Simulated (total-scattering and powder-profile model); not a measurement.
# Preferred orientation in the powder pattern of EuFe₂As₂

EuFe₂As₂ (space group I4/mmm, No. 139), a = 3.906 Å and c = 12.125 Å. The lines were simulated for Cu Kα₁ and Kα₂ radiation, once for crystallites that point in all directions alike and once for a sample with a preferred orientation. Lines that stand closer than their width are drawn as one, and each pattern is scaled to its own strongest.

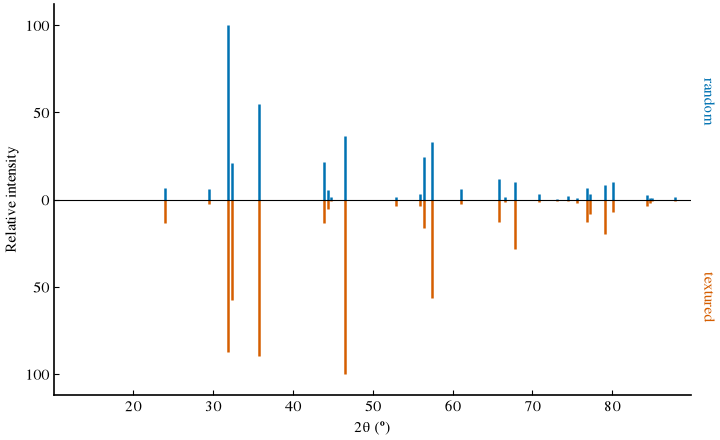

The clearest sign is the peak at 46.5°, (200): 36 % of the strongest in the random powder, 100 % in the textured one. The texture follows the March–Dollase function with parameter 1.5, over 1: crystallites lie mostly with (001) planes standing on the sample's surface, as needles do, and reflections of planes near to (001) lose. Positions don't change, so such a pattern still fits the lattice but not the intensities that the structure alone would give.
